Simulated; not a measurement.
# MoSe2 (P6_3/mmc): least direct gap against volume

The cell of MoSe2 (P6_3/mmc) is scaled evenly and the response computed anew at each volume, on one mesh. The atoms keep their fractional positions.

The structure is hexagonal, space group P6_3/mmc (No. 194). The conventional cell has a = 3.288 Å, b = 3.288 Å, c = 12.900 Å, α = 90.00°, β = 90.00°, γ = 120.00°. Around Mo on site c lie 6 Se at 2.49 Å. Se on site f has 3 Mo at 2.49 Å as nearest neighbours.

Method: PBE, independent particles, k-mesh 9×9×2 with interpolation inside its cells, Gaussian parameter 0.1 eV.

Launch of the response step: `dft run input.yaml --threads 4 --pin off --max-ram 8192MiB --backend cpu --events-out ev --progress --plain --runs-dir out`. The series took 20.3 min in all, on 4 threads of Intel(R) Xeon(R) Processor @ 2.50GHz (Skylake/Cascade Lake) (shared host).

| V/V₀ | V (Å³, primitive cell) | least direct gap (eV) |
| --- | --- | --- |
| 0.94 | 113.53 | 1.4932 |
| 0.96 | 115.95 | 1.4528 |
| 0.98 | 118.36 | 1.4141 |
| 1.00 | 120.78 | 1.3770 |
| 1.02 | 123.19 | 1.3414 |
| 1.04 | 125.61 | 1.3071 |
| 1.06 | 128.02 | ? |

For small changes the quantity should be close to linear in ln V.

Working, on the rows shown:

| x = ln(V/V₀) | y = least direct gap |
| --- | --- |
| -0.0618754 | 1.4932 |
| -0.040822 | 1.4528 |
| -0.0202027 | 1.4141 |
| 0 | 1.377 |
| 0.0198026 | 1.3414 |
| 0.0392207 | 1.3071 |

Means: x̄ = -0.010646, ȳ = 1.3976. Σ(x − x̄)(y − ȳ) = -0.01316, Σ(x − x̄)² = 0.007154. Slope = -0.01316 / 0.007154 = -1.84; intercept = ȳ − slope · x̄ = 1.378. The line misses the rows shown by at most 0.0013 eV.

Problem. Predict the last column of the withheld row from the fit.

Solution. At x = 0.058269 the line gives y = 1.2708 eV. The run gave 1.2742 eV, so the extrapolation is off by 0.0034 eV, 1.6 % of the range in the table.

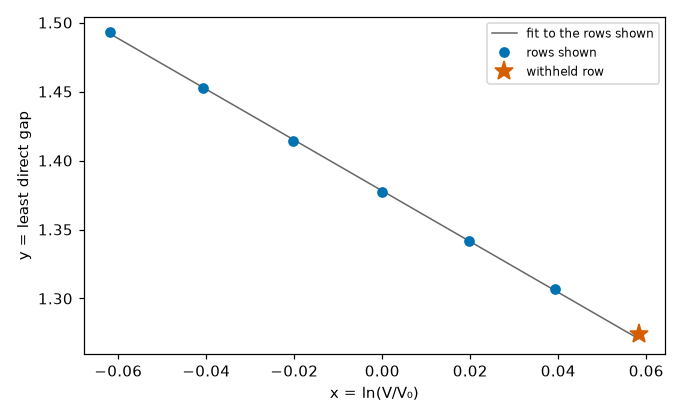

Between the rows on either side of x = 0 the slope is (1.3414 − 1.4141) / (0.019803 − (-0.020203)) = -1.817. That is a volume deformation potential of -1.8 eV: the least direct gap on this mesh widens by 18 meV for each per cent of compression. The cell comes from an older database entry, whose edges can be off by a per cent or so. PBE gaps are as a rule too small. Spin-orbit coupling is left out.
